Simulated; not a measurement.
Structure data:

```
Ti
1.0
     2.92371    0.00000    0.00000
    -1.46186    2.53201    0.00000
     0.00000    0.00000    4.67111
Ti
2
Direct
  0.33333 0.66667 0.25000
  0.66667 0.33333 0.75000
```

> What would you see if this were drawn?

The element is titanium. Space group: P6_3/mmc (No. 194). Lattice: primitive hexagonal. The arrangement is known as hexagonal close-packed (Mg type). The cell holds two atoms. Each Ti atom is coordinated by twelve Ti in an anticuboctahedral arrangement at 2.88 to 2.92 Å. The bonds build a three-dimensional framework.

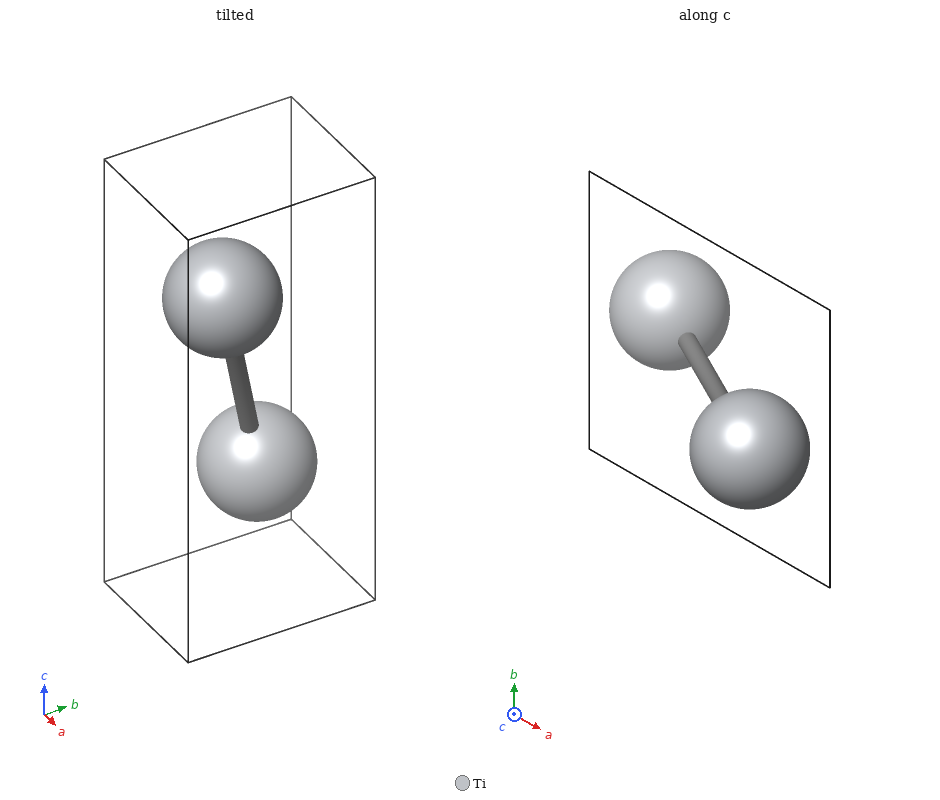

We look at a ball-and-stick model of the crystal slightly off an axis and along the c axis. The conventional unit cell is outlined; an atom on or near a face, edge or corner is repeated at each equivalent position.

It goes back to a measured structure from the Crystallography Open Database. The cell was then strained or its atoms displaced on purpose. A calculation with the program used it as input.

The PBE single point behind this (14 atoms in its input) took 6.7 s of wall time on 8 threads of Intel Xeon Platinum 8488C (Sapphire Rapids), with a peak memory of 1.9 GiB. The host was shared, so the time is rough. The program was a development build.
